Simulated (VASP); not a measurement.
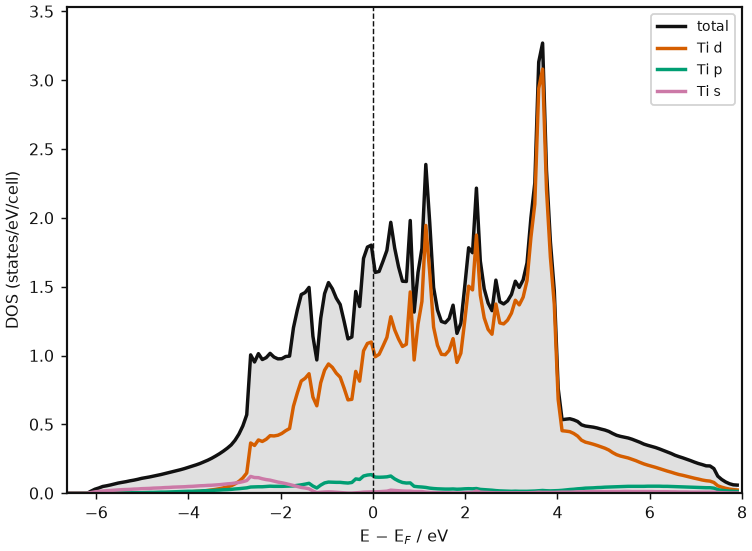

Density of states of fcc Ti, space group Fm-3m (No. 225), 1 atom in the primitive cell (cubic a = 4.060 Å). Method: PBE with MBD-FI dispersion, VASP PAW PBE potentials, release 64 (Ti_sv), no spin polarisation, no spin-orbit coupling, 11×11×11 k mesh in the self-consistent step, 520 eV cutoff, Methfessel-Paxton smearing of 0.2 eV (VASP 6.6.1). Energies are counted from the Fermi level. The partial curves are projected inside the PAW spheres; the rest of the total lies in parts that aren't drawn and between the spheres.

It is a metal. The density of states at the Fermi level is about 1.7 per eV and cell (mean within 0.25 eV). By projected weight, the states within 0.3 eV of the Fermi level are Ti d (89 %). The tallest peak in the window is at 3.7 eV; by projected weight it is Ti d almost alone (inside the spheres).

The density of states was taken on a 17×17×17 mesh. This isn't the form of Ti at room conditions, which is hcp.

Time and hardware: the VASP run behind this took 61 s of wall time on one MPI rank of Intel Xeon Platinum 8488C (Sapphire Rapids). The command was `mpirun -np 1 vasp_std > vasp.out`. The host was shared, so the time is rough.
